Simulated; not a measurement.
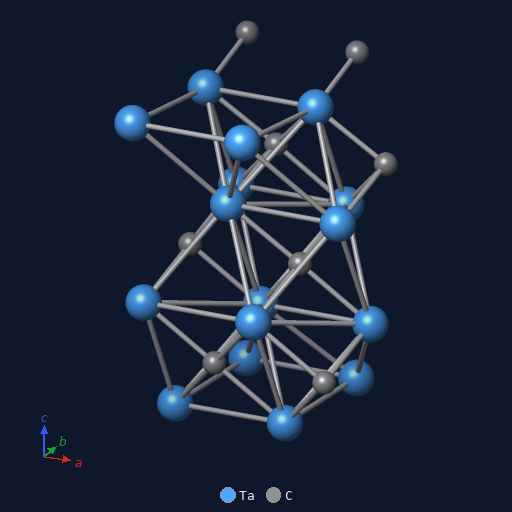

System: N on a slab of content Ta₂C. The picture shows the clean slab (repeated in the plane, vacuum cut away).

Structure:
```yaml
crystal:
  lattice:
    - [3.12230, 0.00000, 0.00000]
    - [-1.56110, 5.65010, 0.00000]
    - [0.00000, 0.00000, 25.51400]
  atoms:
    - { symbol: Ta, position: [0.17376, 0.34751, 0.33315] }
    - { symbol: Ta, position: [0.44076, 0.88152, 0.34916] }
    - { symbol: C, position: [0.61452, 0.22903, 0.38768] }
    - { symbol: Ta, position: [0.78827, 0.57654, 0.42621] }
    - { symbol: Ta, position: [0.05527, 0.11055, 0.44222] }
    - { symbol: C, position: [0.22903, 0.45806, 0.48074] }
    - { symbol: Ta, position: [0.40212, 0.80448, 0.51974] }
    - { symbol: Ta, position: [0.66599, 0.33171, 0.53506] }
    - { symbol: C, position: [0.84549, 0.69066, 0.57409] }
    - { symbol: Ta, position: [0.01374, 0.02727, 0.61886] }
    - { symbol: Ta, position: [0.28821, 0.57575, 0.62489] }
    - { symbol: C, position: [0.44367, 0.88753, 0.66181] }
```

Input of one of the runs behind the figure:
```
crystal:
  lattice:
    - [3.1222583853, 0.0, 0.0]
    - [-1.5611291926, 5.6500590147, 0.0]
    - [0.0, 0.0, 27.5139801662]
  atoms:
    - { symbol: Ta, position: [0.1737560626, 0.3475121252, 0.3089338565] }
    - { symbol: Ta, position: [0.4407590965, 0.881518193, 0.3237819042] }
    - { symbol: C, position: [0.6145151591, 0.2290303183, 0.3595033009] }
    - { symbol: Ta, position: [0.7882712218, 0.5765424435, 0.3952246976] }
    - { symbol: Ta, position: [0.0552742557, 0.1105485113, 0.4100727454] }
    - { symbol: C, position: [0.2290303182, 0.4580606365, 0.4457941421] }
    - { symbol: Ta, position: [0.4021232796, 0.8044756215, 0.4819600853] }
    - { symbol: Ta, position: [0.6659913682, 0.3317107118, 0.4961640727] }
    - { symbol: C, position: [0.8454875256, 0.690658878, 0.5323616352] }
    - { symbol: Ta, position: [0.0137441714, 0.027269945, 0.573875355] }
    - { symbol: Ta, position: [0.2882095154, 0.5757503626, 0.5794677522] }
    - { symbol: C, position: [0.4436703567, 0.887530857, 0.6137035812] }
    - { symbol: "N", position: [0.4436703567, 0.887530857, 0.6674944174] }
basis:
  ecutwfc: 420
kpoints:
  mp_grid: { grid: [10, 5, 1] }
hamiltonian:
  xc: pbe
scf:
  occupations: { method: gaussian, width: 0.1 }
output:
  forces: true
  eigenvalues: true
relax:
  adjacent_minimum: "off"
  f_tol: 0.03
  max_steps: 70
  constraints: [{ sites: [0, 1, 2, 3, 4, 5] }]
efield:
  axis: 3
  dipole_correction: true
  ramp_width: 0.04
```

Launched with:
```bash
dft run input.yaml --threads 2 --pin off --max-ram 5120MiB --backend cpu --events-out ev --progress --plain --runs-dir out
```

Method: adsorption at several starting sites on a slab cut from the named crystal, one adsorbate a surface cell, the lower planes held, the adsorption energy counts from the clean slab and the free, spin-polarised adsorbate, negative where bound, plane waves with PAW datasets, Γ-centred k mesh. Level: PBE, no spin polarisation.

crystal formula Ta2C; crystal space group number 164; Miller index h 1; Miller index k 0; Miller index l 1; top plane C; bottom plane Ta; planes 12; surface cell (1, 1); slab thickness as cut 8.51 Å; vacuum 17 Å; surface area 17.64 Å²; wave cutoff 420 eV; k mesh 10×5×1; occupations Gaussian; smearing width 0.1 eV; boundary dipole corrected; adsorbate N.

Sites are named by a rule of distances and placed in fractions of the cell vectors a and b; the slab's top layers relax too; key: 1 = top site at (0.44, 0.89); 2 = hollow site at (0.06, 0.12).

What does the calculation give for the adsorption energy of each starting site?

The adsorbate slid sideways from no. 1 (by 0.8 Å) and no. 2 (by 1.6 Å). Among these starts the lowest is no. 2, at −6.316 eV; no. 1 is 0.524 eV higher.

| starting site | adsorption energy (eV) | height over highest slab atom (Å) | lateral move (Å) | dipole change (e Å) |
| --- | --- | --- | --- | --- |
| no. 1 | −5.792 | 0.683 | 0.76 | −0.051 |
| no. 2 | −6.316 | −0.054 | 1.59 | 0.005 |

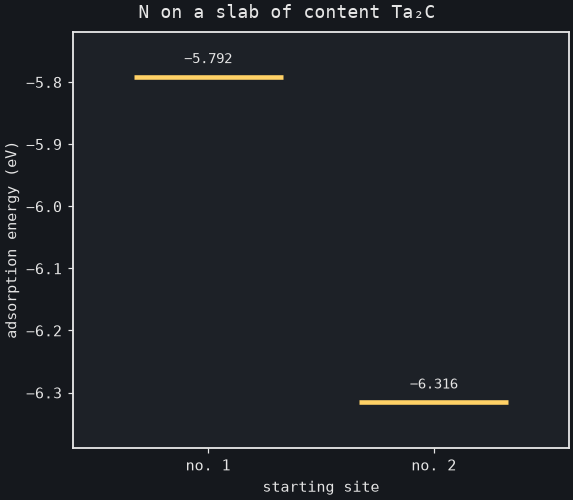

Keep in mind: k mesh lowers the symmetry; no spin polarisation, a magnetic state may lie lower; xc potential rough in thin density.

Run times: 3 timed runs behind this (PBE relaxation; inputs of 12 to 13 atoms) took 6.3 to 28 min of wall time each, on 2 threads of Arm Neoverse V2. The hosts were shared, and the program was a development build.
